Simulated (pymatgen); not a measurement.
# KCNSe with part of its N replaced by P

KCNSe (space group P2₁/c, No. 14), with a = 4.604 Å, b = 7.751 Å, c = 12.035 Å and β = 100.3° (computed by DFT). Kinematic patterns for neutrons of 1.909 Å, with 40 % of the N atoms replaced at random by P. Each pattern is scaled to its strongest line.

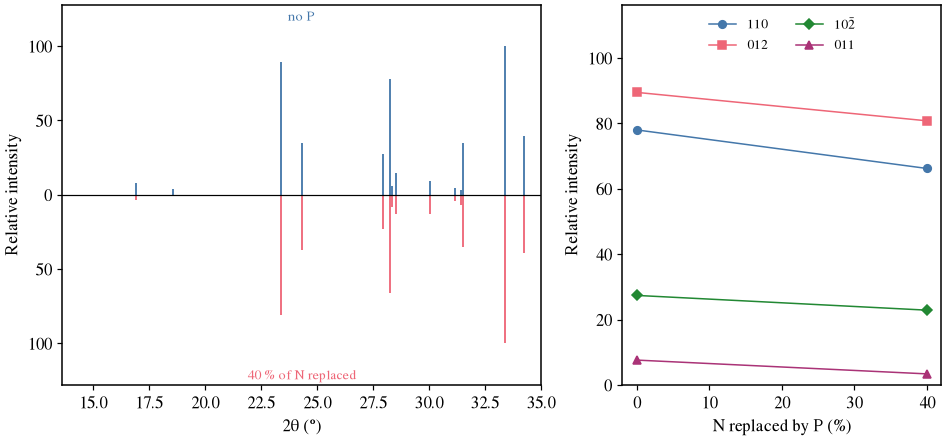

(110) at 28.26° changes most, from 78 % of the strongest line to 66 %. For neutrons N has a scattering length of 9.4 fm and P one of 5.1 fm, so the site's average goes to 7.7 fm. The cell was kept fixed, so the lines stay where they are; in a real solid solution the lattice constants would change too and shift them. The run says nothing on whether this crystal structure is the stable one.

What the underlying runs cost (pymatgen, neutron powder pattern, KCSeN): 2 runs, 1.2 s each, on 1 thread of Arm Neoverse V2, shared host.
